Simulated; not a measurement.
# Counting the atoms in a cell of LuH₂

LuH₂ in the cubic space group Fm3̄m, with a = 4.910 Å. This is the relaxed structure, by LDA.

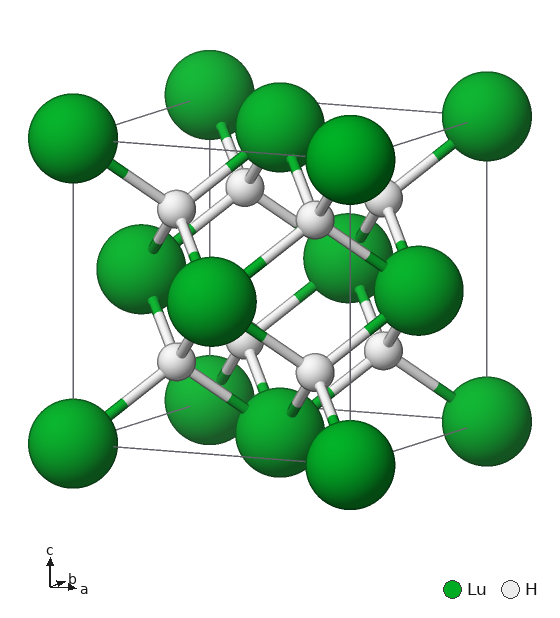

An atom on a face belongs half to this cell, one on an edge a quarter and one at a corner an eighth, since the neighbouring cells share it. That gives:

| element | place | drawn | share of each | atoms |
| --- | --- | --- | --- | --- |
| Lu | at a corner | 8 | 1/8 | 1 |
| Lu | on a face | 6 | 1/2 | 3 |
| H | inside | 8 | 1 | 8 |

So the cell holds 4 Lu and 8 H, which is four formula units of LuH₂.

Its volume is 118.37 Å³ and the atoms in it weigh 707.93 u, so the density is 707.93 × 1.6605 / 118.37 = 9.93 g/cm³.

Run time: 4.1 s on 4 threads of Arm Neoverse V2, shared host (cell relaxation, LDA, LuH2, 3 atoms, k-mesh 12×12×12, cutoff 420 eV).
